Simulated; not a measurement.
**ScTa2: one candidate of a structure search**

Aim: relax a trial structure of ScTa2 and see where it ends.

Computed with an electronic-structure code (DFT PBE, scalar-relativistic, plane waves, PAW, unless a step's input says otherwise).

1 further run of the same task is left out (it didn't finish).

### Step 1. The starting structure

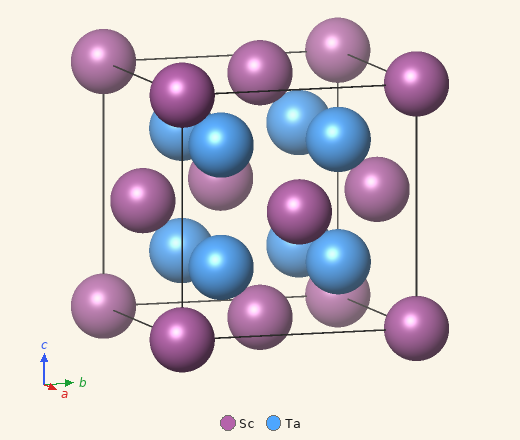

Start, viewed slightly off an axis; scandium pink, tantalum blue. Atoms on the faces are drawn again on the opposite ones. The cell drawn here is the conventional one.

Structure file:

```
Sc Ta
1.0
     0.00000    3.26005    3.26005
     3.26005    0.00000    3.26005
     3.26005    3.26005    0.00000
Sc Ta
1 2
Direct
  0.00000 0.00000 0.00000
  0.75000 0.75000 0.75000
  0.25000 0.25000 0.25000
```

Recipe of the guess: species swapped into a database cell of Ca2Sn (Fm-3m, No. 225), with Ta on the Ca sites and Sc on the Sn sites. The dimensions are guesses.

### Step 2. The guess as it stands, on a coarse mesh

Input file input.yaml:

```yaml
crystal:
  lattice:
    - [0.0, 3.26004865, 3.26004865]
    - [3.26004865, 0.0, 3.26004865]
    - [3.26004865, 3.26004865, 0.0]
  atoms:
    - { symbol: Sc, position: [0.0, 0.0, 0.0] }
    - { symbol: Ta, position: [0.75, 0.75, 0.75] }
    - { symbol: Ta, position: [0.25, 0.25, 0.25] }
basis:
  ecutwfc: 420
kpoints:
  mp_grid: { grid: [4, 4, 4] }
hamiltonian:
  xc: pbe
scf:
  occupations: { method: gaussian, width: 0.1 }
  lower_state_search: "off"
output:
  forces: true
  stress: true
  eigenvalues: true
```

Launch:

```console
> dft run input.yaml --threads 1 --pin off --max-ram 2560MiB --backend cpu --events-out ev --progress --plain --runs-dir out
```

What it wrote (excerpt; [...] marks lines left out):

```text
[...]
SCF converged after 7 iterations
Free energy (F): -21995.889964 eV
[...]
E sigma→0 (E₀):  -21995.876565 eV
Entropy (-TS):   -0.026799 eV (-8.933 meV/atom)
Fermi energy:    12.476492 eV
[...]
--- Forces (eV/Å), atoms counted from 1 ---
  atom   1  Sc    -0.00000000     0.00000000     0.00000000
  atom   2  Ta    -0.00000000    -0.00000000     0.00000000
  atom   3  Ta     0.00000000    -0.00000000     0.00000000
[...]
--- Stress (GPa, compression-positive) ---
       -3.405970       0.000000      -0.000000
        0.000000      -3.405970       0.000000
       -0.000000      -0.000000      -3.405970
  P = ⅓ Tr σ = -3.4060 GPa (-34.060 kbar)
--- Band table (eV; the first three rows and the last of 8) ---
  k-point 0: bands = ["-55.3589", "-55.3326", "-35.6331", "-21.9140", "-21.9140", "-21.9140", "-21.7424", "-21.7424", "-21.7424", "-14.3895", "-14.3895", "-14.3895", "6.2901", "10.2627", "10.2627", "11.3482", "11.3482", "11.3482", "13.2322", "13.2322", "13.2322", "16.2521", "16.2521"]
[...]
```

Wall time 0.66 s (1 thread of Intel Xeon 6975P-C (Granite Rapids), shared host); peak memory 0.38 GiB.

Read-out: pressure -3.4 GPa, largest force 0.00 eV/Å, gap on this mesh none (metal). The coarse relaxation is skipped.

### Step 3. Spin check on a coarse mesh

Changes to input.yaml since step 2:

```diff
@@ -6,3 +6,3 @@
   atoms:
-    - { symbol: Sc, position: [0.0, 0.0, 0.0] }
+    - { symbol: Sc, position: [0.0, 0.0, 0.0], spin: 1.0 }
     - { symbol: Ta, position: [0.75, 0.75, 0.75] }
@@ -22 +22,4 @@
   eigenvalues: true
+  populations: true
+magnetization:
+  spin_polarized: true
```

Launch:

```console
> dft run input.yaml --threads 1 --pin off --max-ram 2560MiB --backend cpu --events-out ev --progress --plain --runs-dir out
```

What it wrote (excerpt; [...] marks lines left out):

```text
[...]
SCF converged after 17 iterations
Magnetization: 0.0000 μB (18.5000 up, 18.5000 down)
Absolute magnetization: 0.0000 μB (∫|ρ↑−ρ↓|, with the PAW one-centre terms)
Spin contamination: 0.0000 ħ² per cell (⟨S²⟩ above its minimum at these occupations)
Per-site moments (μB) at R_I (Å): [(2.1128161609048494e-6, 1.1646050412451803), (7.858380009904108e-7, 1.1646050412451803), (7.858380010226748e-7, 1.1646050412451803)]
Free energy (F): -21995.889964 eV
[...]
E sigma→0 (E₀):  -21995.876565 eV
Entropy (-TS):   -0.026798 eV (-8.933 meV/atom)
Fermi energy:    12.476537 eV
[...]
--- Forces (eV/Å), atoms counted from 1 ---
  atom   1  Sc    -0.00000000     0.00000000    -0.00000000
  atom   2  Ta     0.00000000    -0.00000000    -0.00000000
  atom   3  Ta     0.00000000     0.00000000    -0.00000000
[...]
--- Stress (GPa, compression-positive) ---
       -3.405734       0.000000      -0.000000
        0.000000      -3.405734       0.000000
        0.000000       0.000000      -3.405734
  P = ⅓ Tr σ = -3.4057 GPa (-34.057 kbar)
--- Band table (eV; the first three rows and the last of 16) ---
  k-point 0 ↑: bands = ["-55.3588", "-55.3325", "-35.6330", "-21.9140", "-21.9140", "-21.9140", "-21.7424", "-21.7424", "-21.7424", "-14.3894", "-14.3894", "-14.3894", "6.2901", "10.2627", "10.2627", "11.3483", "11.3483", "11.3483", "13.2323", "13.2323", "13.2323", "16.2521", "16.2521"]
[...]
--- Löwdin populations: 3 sites ---
  site symbol       q [e]    m [muB]
     0     Sc     10.9794     0.0000
     1     Ta     12.9230     0.0000
     2     Ta     12.9230     0.0000
  spilling = 0.004722 (of n_electrons = 37.000000)
```

It took 2.1 s on 1 thread of Intel Xeon 6975P-C (Granite Rapids), shared host; peak memory 0.38 GiB.

By site:

```csv
atom,Löwdin electrons
Sc1,10.98
Ta2,12.92
Ta3,12.92
```

The Löwdin counts miss 0.18 of the 37 electrons, which the atomic orbitals do not span, so they are no charges.

The same cell is solved with trial moments on Sc. The largest site moment that stays is 0.00 μB and the cell's total 0.00 μB. The workflow keeps spin only above 0.25 μB on a site, so the next run goes without spin.

[end of part 1 of 2]
